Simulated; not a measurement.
Geometry relaxation, with input and output: Gd$_{2}$GeMoO$_{8}$ (part 1 of 3)

- system: Gd$_{2}$GeMoO$_{8}$ (12 atoms in the cell)
- method: DFT PBEsol, scalar-relativistic, plane waves, PAW, spin-polarised

The structure derives from a Materials Project entry. Figures and captions count atoms from 1; the log counts them from 0 in places.

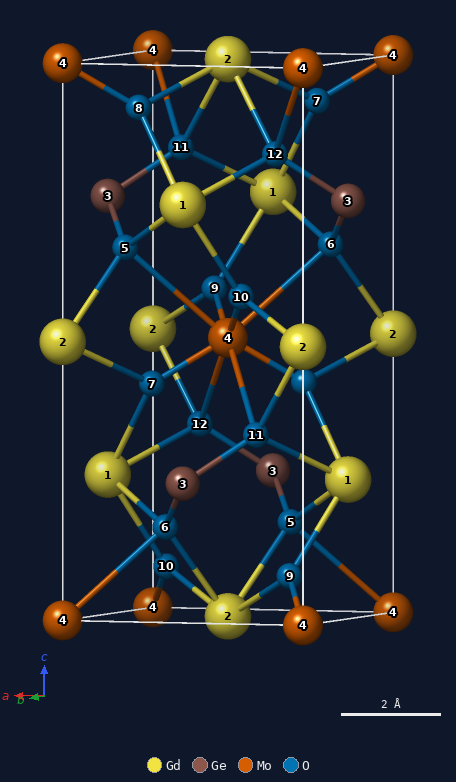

Fig. 1: The starting structure (ball-and-stick view of the cell 2 times as large as that of the calculation, set on its symmetry axes, seen at an oblique angle; atoms are numbered from 1 in the order of the input). An atom can appear more than once, as a periodic image.

## Key numbers

```csv
quantity,value
outcome,converged
space group (tolerance 0.01 Å),I-4 (82)
electrons treated,112
free energy,−32105.6000 eV
Fermi energy,11.234 eV
gap on the k-point mesh,2.48 eV
net moment of the cell,0.00 μB
integrated absolute moment,14.00 μB
pressure,−0.03 GPa
final volume,145.60 Å³
largest force (length of the vector) at the end,0.008 eV/Å
final cell,"a = 6.627 Å, b = 6.627 Å, c = 6.627 Å, α = 134.53°, β = 134.53°, γ = 66.26°"
hardware,"8 threads of Arm Neoverse V2, 24 GiB of memory available, shared host"
wall time,2 min (CPU time 15 min)
peak memory,1.5 GiB
```

The electronic state found may not be the lowest one. The program warns: some starting moments were not kept. Semilocal DFT without U tends to delocalise the f electrons of such compounds and to underestimate the gap.

## The input
```yaml
crystal:
  lattice:
    - [-2.6068773, 2.6068773, 5.66739076]
    - [2.6068773, -2.6068773, 5.66739076]
    - [2.6068773, 2.6068773, -5.66739076]
  atoms:
    - { symbol: Gd, position: [0.75, 0.25, 0.5], spin: 7.52 }
    - { symbol: Gd, position: [0.5, 0.5, 0.0], spin: 7.51 }
    - { symbol: Ge, position: [0.25, 0.75, 0.5] }
    - { symbol: Mo, position: [0.0, 0.0, 0.0] }
    - { symbol: O, position: [0.407581, 0.500764, 0.57909] }
    - { symbol: O, position: [0.921674, 0.828491, 0.42091] }
    - { symbol: O, position: [0.072041, 0.17768, 0.411765] }
    - { symbol: O, position: [0.765915, 0.660276, 0.588235] }
    - { symbol: O, position: [0.82232, 0.234085, 0.894361] }
    - { symbol: O, position: [0.339724, 0.927959, 0.105639] }
    - { symbol: O, position: [0.171509, 0.592419, 0.093183] }
    - { symbol: O, position: [0.499236, 0.078326, 0.906817] }
basis:
  ecutwfc: 420
kpoints:
  mp_grid: { grid: [6, 6, 6] }
hamiltonian:
  xc: pbesol
scf:
  occupations: { method: gaussian, width: 0.1 }
output:
  forces: true
  stress: true
  eigenvalues: true
  populations: true
  hubbard: { sites: [{ species: Gd, l: f }] }
magnetization:
  spin_polarized: true
relax:
  adjacent_minimum: "off"
  f_tol: 0.05
  max_steps: 80
  cell: { stress_tol: 0.5 }
```

Launched with:
```bash
dft run input.yaml --threads 8 --pin off --max-ram 14336MiB --backend cpu --events-out ev --progress --plain --runs-dir out
```

## Log
```
Gd: projections on atomic orbitals take those of the free atom [Kr 4d10] 4f7 5s2 5p6 5d1 6s2, of charge +0.00 (hamiltonian.pseudopotentials.projection_atoms); the dataset's partial waves leave at most 2.5e-4 of an orbital's norm unspanned inside its sphere
Engine: dft, aarch64-unknown-linux-gnu
Pseudopotentials: kind: paw
Pseudopotential: Gd, paw, valence charge 18, recommended cutoff 420 eV (normal), Gd.paw
Pseudopotential: Ge, paw, valence charge 14, recommended cutoff 420 eV (normal), Ge.paw
Pseudopotential: Mo, paw, valence charge 14, recommended cutoff 420 eV (normal), Mo.paw
Pseudopotential: O, paw, valence charge 6, recommended cutoff 420 eV (normal), O.paw
Functional definition: PBEsol
  exchange = pbesol_x
  correlation = pbesol_c
Crystal: 12 atoms, lattice volume = 154.058 Å³
Basis set: ecut = 420 eV, 3043 PW (Γ), exchange–correlation on 96×96×96 points (8 copies of the dense FFT grid, shifted against one another)
Bands: 77, of which v1, the nominal top of the filled ones, is band 56 counted from 1 (55 counted from 0)
Symmetry: 4 space group operations
Space group: I-4 (ITA 82), of the structure as read, at distance tolerance 5.4e-5 Å
Magnetic group: BNS 82.39 (UNI 699), of the structure as read, at distance tolerance 5.4e-5 Å
k-points: 36 of 216 (time reversal used)
Non-local potential: Gd, projectors of the file, l = 0: 3, l = 1: 2, l = 2: 2, l = 3: 3
Non-local potential: Ge, projectors of the file, l = 0: 2, l = 1: 2, l = 2: 3, l = 3: 1
Non-local potential: Mo, projectors of the file, l = 0: 3, l = 1: 2, l = 2: 2, l = 3: 1
Non-local potential: O, projectors of the file, l = 0: 2, l = 1: 2, l = 2: 1
PAW form: soft (Blöchl's): semilocal exchange-correlation on the pseudo side does not see the compensation charge
PAW frozen core: Gd, regenerated for the run's functional, and the local potential with it (the file was generated under x = pbe(κ = 0.804, μ = 0.2195149727645171), c = pbe(β = 0.06672455060314922))
PAW frozen core: Ge, regenerated for the run's functional, and the local potential with it (the file was generated under x = pbe(κ = 0.804, μ = 0.2195149727645171), c = pbe(β = 0.06672455060314922))
PAW frozen core: Mo, regenerated for the run's functional, and the local potential with it (the file was generated under x = pbe(κ = 0.804, μ = 0.2195149727645171), c = pbe(β = 0.06672455060314922))
PAW frozen core: O, regenerated for the run's functional, and the local potential with it (the file was generated under x = pbe(κ = 0.804, μ = 0.2195149727645171), c = pbe(β = 0.06672455060314922))
PAW one-centre angular grid: Gd, 590 points (default); XC on 64 Gauss nodes
PAW one-centre angular grid: Ge, 590 points (default); XC on 64 Gauss nodes
PAW one-centre angular grid: Mo, 590 points (default); XC on 64 Gauss nodes
PAW one-centre angular grid: O, 110 points (default); XC on 64 Gauss nodes
Initial density: superposition of atomic densities (chi_scale 0.1, normalization cell, long waves kept (reshape's long-wave potential 0.02 eV rms))
Starting moments: Σ|m| = 15.03 μB on 2 of 12 sites
Initial wavefunctions: pseudopotential atomic-orbital guess
Functional: x = pbesol(κ = 0.804, μ = 0.12345679012345678), c = pbesol(β = 0.046)
SCF iter   1: F=—  HF=-32116.026168 eV  |F-HF|=—  |Δ(HF+E_count)|=         —  Δρ=6.20e-2 (↑6.20e-2 ↓5.40e-2)  dr2=4.74e1  dr2_m=2.69e-1  M=14.000 μB ∫|m|=14.000 μB  β_m=0.30  ethr=3.10e-3  ⟨swp⟩=5.9  Hψ=18580  notcnv=0
Mixer restart at iter 1: flushing history
preconditioner: auto → Resta (q_TF=auto, 2.587 Å⁻¹)  ε∞=5.3  [insulator: Δε(μ)=0.501 eV  Ē_g=14.769 eV  σ=0.100 eV  W_gap=1.00  n_scr=36 (ndim 8)  ℏωp=30.8 eV  f_vac=0.000  D(μ)=0.00/eV (n_scr^D=0)  ε∞_Penn≈5.3]
spin=Collinear: Resta preconditioning applied to the charge; magnetization (m = ρ↑ − ρ↓) channel mixes plain (no charge-response kernel on spin).
SCF iter   2: F=—  HF=-32108.049716 eV  |F-HF|=—  |Δ(HF+E_count)|=    7.98e0  Δρ=3.53e-2 (↑3.53e-2 ↓3.21e-2)  dr2=1.43e1  dr2_m=1.90e-1  M=14.000 μB ∫|m|=14.000 μB  β_m=0.45  ethr=3.10e-3  ⟨swp⟩=3.0  Hψ=11916  notcnv=0  defer=705
SCF iter   3: F=—  HF=-32104.924871 eV  |F-HF|=—  |Δ(HF+E_count)|=    3.12e0  Δρ=1.61e-2 (↑1.56e-2 ↓1.61e-2)  dr2=1.21e0  dr2_m=8.11e-2  M=14.000 μB ∫|m|=14.000 μB  β_m=0.52  ethr=3.10e-3  ⟨swp⟩=3.5  Hψ=11827  notcnv=0  defer=757
SCF iter   4: F=—  HF=-32104.900314 eV  |F-HF|=—  |Δ(HF+E_count)|=   2.46e-2  Δρ=1.21e-2 (↑7.72e-3 ↓1.21e-2)  dr2=4.18e-1  dr2_m=5.19e-2  M=14.000 μB ∫|m|=14.001 μB  β_m=0.66  ethr=1.08e-3  ⟨swp⟩=2.6  Hψ=9583  notcnv=0  defer=699
SCF iter   5: F=—  HF=-32105.213754 eV  |F-HF|=—  |Δ(HF+E_count)|=   3.13e-1  Δρ=7.52e-3 (↑5.25e-3 ↓7.52e-3)  dr2=1.26e-1  dr2_m=2.09e-2  M=14.000 μB ∫|m|=14.003 μB  β_m=0.83  ethr=3.74e-4  ⟨swp⟩=2.7  Hψ=10225  notcnv=0  defer=699
SCF iter   6: F=—  HF=-32105.348500 eV  |F-HF|=—  |Δ(HF+E_count)|=   1.35e-1  Δρ=4.51e-3 (↑4.25e-3 ↓4.51e-3)  dr2=7.52e-2  dr2_m=9.35e-4  M=14.000 μB ∫|m|=14.018 μB  β_m=0.71  ethr=1.13e-4  ⟨swp⟩=2.0  Hψ=10237  notcnv=0  defer=699
SCF iter   7: F=—  HF=-32105.337691 eV  |F-HF|=—  |Δ(HF+E_count)|=   1.08e-2  Δρ=1.04e-3 (↑8.64e-4 ↓1.04e-3)  dr2=4.62e-3  dr2_m=7.01e-5  M=14.000 μB ∫|m|=14.027 μB  β_m=0.65  ethr=6.71e-5  ⟨swp⟩=2.1  Hψ=8926  notcnv=0  defer=699
SCF iter   8: F=—  HF=-32105.336672 eV  |F-HF|=—  |Δ(HF+E_count)|=   1.02e-3  Δρ=3.09e-4 (↑2.33e-4 ↓3.09e-4)  dr2=4.29e-4  dr2_m=1.29e-5  M=14.000 μB ∫|m|=14.029 μB  β_m=0.82  ethr=4.13e-6  ⟨swp⟩=2.0  Hψ=8067  notcnv=0  defer=699
SCF iter   9: F=—  HF=-32105.337138 eV  |F-HF|=—  |Δ(HF+E_count)|=   4.66e-4  Δρ=9.92e-5 (↑8.50e-5 ↓9.92e-5)  dr2=6.01e-5  dr2_m=1.74e-6  M=14.000 μB ∫|m|=14.028 μB  β_m=0.82  ethr=3.83e-7  ⟨swp⟩=2.0  Hψ=9160  notcnv=0  defer=699
SCF iter  10: F=—  HF=-32105.337160 eV  |F-HF|=—  |Δ(HF+E_count)|=   2.27e-5  Δρ=4.20e-5 (↑4.20e-5 ↓4.08e-5)  dr2=1.10e-5  dr2_m=5.47e-7  M=14.000 μB ∫|m|=14.029 μB  β_m=0.73  ethr=5.36e-8  ⟨swp⟩=2.0  Hψ=9468  notcnv=0  defer=699
SCF iter  11: F=—  HF=-32105.337163 eV  |F-HF|=—  |Δ(HF+E_count)|=   2.41e-6  Δρ=2.16e-5 (↑2.16e-5 ↓1.80e-5)  dr2=2.54e-6  dr2_m=6.98e-8  M=14.000 μB ∫|m|=14.029 μB  β_m=0.83  ethr=9.82e-9  ⟨swp⟩=2.0  Hψ=9230  notcnv=0  defer=699
SCF iter  12: F=—  HF=-32137.698953 eV  |F-HF|=—  |Δ(HF+E_count)|=         —  Δρ=4.98e-1 (↑4.98e-1 ↓4.86e-1)  dr2=1.86e-1  dr2_m=3.42e2  M=0.000 μB ∫|m|=13.935 μB  β_m=1.00  ethr=2.27e-9  ⟨swp⟩=2.0  Hψ=9143  notcnv=0  defer=699
Mixer restart at iter 12: flushing history
SCF iter  13: F=—  HF=-32106.866062 eV  |F-HF|=—  |Δ(HF+E_count)|=    3.08e1  Δρ=3.12e-2 (↑2.08e-3 ↓3.12e-2)  dr2=1.37e0  dr2_m=3.13e-1  M=0.000 μB ∫|m|=13.977 μB  β_m=0.83  ethr=4.46e-5  ⟨swp⟩=3.6  Hψ=16301  notcnv=0  defer=699
SCF iter  14: F=—  HF=-32106.751435 eV  |F-HF|=—  |Δ(HF+E_count)|=   1.15e-1  Δρ=1.95e-2 (↑1.32e-2 ↓1.95e-2)  dr2=1.38e0  dr2_m=2.43e-2  M=0.000 μB ∫|m|=14.000 μB  β_m=0.64  ethr=4.46e-5  ⟨swp⟩=7.3  Hψ=17567  notcnv=0  defer=824
SCF iter  15: F=—  HF=-32105.329058 eV  |F-HF|=—  |Δ(HF+E_count)|=    1.42e0  Δρ=4.39e-3 (↑4.39e-3 ↓3.74e-3)  dr2=4.19e-3  dr2_m=2.29e-2  M=0.000 μB ∫|m|=13.999 μB  β_m=0.82  ethr=4.46e-5  ⟨swp⟩=3.8  Hψ=14724  notcnv=0  defer=745
SCF iter  16: F=—  HF=-32105.343931 eV  |F-HF|=—  |Δ(HF+E_count)|=   1.49e-2  Δρ=1.63e-3 (↑1.63e-3 ↓1.42e-3)  dr2=1.07e-2  dr2_m=7.40e-4  M=0.000 μB ∫|m|=14.008 μB  β_m=0.72  ethr=3.74e-6  ⟨swp⟩=2.2  Hψ=10625  notcnv=0  defer=745
SCF iter  17: F=—  HF=-32105.340770 eV  |F-HF|=—  |Δ(HF+E_count)|=   3.16e-3  Δρ=9.55e-4 (↑8.16e-4 ↓9.55e-4)  dr2=2.99e-3  dr2_m=4.73e-4  M=0.000 μB ∫|m|=14.007 μB  β_m=0.62  ethr=3.74e-6  ⟨swp⟩=2.1  Hψ=10599  notcnv=0  defer=740
SCF iter  18: F=—  HF=-32105.340324 eV  |F-HF|=—  |Δ(HF+E_count)|=   4.46e-4  Δρ=1.66e-4 (↑1.45e-4 ↓1.66e-4)  dr2=1.37e-4  dr2_m=5.26e-6  M=0.000 μB ∫|m|=14.006 μB  β_m=0.62  ethr=2.67e-6  ⟨swp⟩=2.8  Hψ=9560  notcnv=0  defer=740
SCF iter  19: F=—  HF=-32105.340292 eV  |F-HF|=—  |Δ(HF+E_count)|=   3.20e-5  Δρ=1.11e-4 (↑1.11e-4 ↓7.97e-5)  dr2=3.15e-5  dr2_m=8.45e-6  M=0.000 μB ∫|m|=14.006 μB  β_m=0.63  ethr=1.23e-7  ⟨swp⟩=2.0  Hψ=9468  notcnv=0  defer=740
SCF iter  20: F=—  HF=-32105.340284 eV  |F-HF|=—  |Δ(HF+E_count)|=   8.18e-6  Δρ=3.43e-5 (↑3.43e-5 ↓2.12e-5)  dr2=1.36e-6  dr2_m=6.95e-7  M=0.000 μB ∫|m|=14.006 μB  β_m=0.82  ethr=2.82e-8  ⟨swp⟩=2.0  Hψ=9461  notcnv=0  defer=740
SCF iter  21: F=—  HF=-32105.340288 eV  |F-HF|=—  |Δ(HF+E_count)|=   3.91e-6  Δρ=1.32e-5 (↑1.32e-5 ↓1.04e-5)  dr2=2.30e-7  dr2_m=1.36e-7  M=0.000 μB ∫|m|=14.006 μB  β_m=0.68  ethr=1.21e-9  ⟨swp⟩=2.0  Hψ=9283  notcnv=0  defer=740
SCF iter  22: F=—  HF=-32105.340288 eV  |F-HF|=—  |Δ(HF+E_count)|=   1.04e-8  Δρ=3.27e-6 (↑3.27e-6 ↓2.36e-6)  dr2=2.13e-8  dr2_m=6.98e-9  M=0.000 μB ∫|m|=14.006 μB  β_m=0.72  ethr=2.06e-10  ⟨swp⟩=2.0  Hψ=9504  notcnv=0  defer=740
SCF iter  23: F=-32105.340288 eV  HF=-32105.340288 eV  |F-HF|=3.59e-9  |Δ(HF+E_count)|=   3.09e-8  Δρ=1.60e-6 (↑1.60e-6 ↓9.15e-7)  dr2=6.69e-9  dr2_m=1.18e-9  M=0.000 μB ∫|m|=14.006 μB  ethr=1.90e-11  ⟨swp⟩=11.0  Hψ=27414  notcnv=0
WARN: the starting moments were not kept: 1 of 2 ended reversed and 1 kept their direction, counting a site from 0.1 μB. The largest reversed, site 1 (counted from 0, in the order of the report's site_moments_mub), started with +7.51 μB and closes at -6.8e0 μB in its sphere. The net magnetisation is 0.0e0 μB in size, at most 0.1 of the 15.03 μB that the starting moments add up to as vectors. The SCF closed on another magnetic arrangement than the starting moments describe; that does not show which of the two is lower. To try another start: change the starting moments (crystal.atoms[].spin, magnetization.per_species, magnetization.initial_magnetization, or on a non-collinear deck that types none of these the spinor_matrix: blocks that start its atoms; where the total moment is fixed, keep their sum and leave initial_magnetization as it is; typed ones take the place of any that the run laid by itself, positive ones on a crystal's lanthanoids without a Hubbard term where scf.initial_density.shell_occupations: [] is typed); see also scf.mixing.spin_hold.
SCF 1 converged in 23 iterations: F = -32105.340288 eV  dr2 = 6.69e-9
  greatest PAW one-centre occupation: 0.999 electrons in one spin orbital (limit 2), on the Mo atom at site 3 (counted from 0), in its partial waves of l = 0
relax step   1: F+E_penalty+E_count = -32105.34028767 eV  Δ(F+E_penalty+E_count) = +0.000e0 eV  max|allowed force component| = 7.413e-1 eV/Å  Δτ_max = 0.0000 Å  P = -9.444 GPa  Ω = 154.058 Å³  (23 SCF iters, dr2 threshold 1.00e-7 eV, accepted)
Crystal: 12 atoms, lattice volume = 141.131 Å³
Basis set: ecut = 420 eV, 2783 PW (Γ), exchange–correlation on 96×96×96 points (8 copies of the dense FFT grid, shifted against one another)
Initial density: handed on by an earlier stage of this run
Starting moments: Σ|m| = 15.03 μB on 2 of 12 sites; this step starts from the density that it was given
Initial wavefunctions: those handed on with the density
iter 1 solved again at ethr=5.96e-4 eV; its pass at ethr=3.10e-3 eV (dr2=6.67e-1 eV) is discarded
```
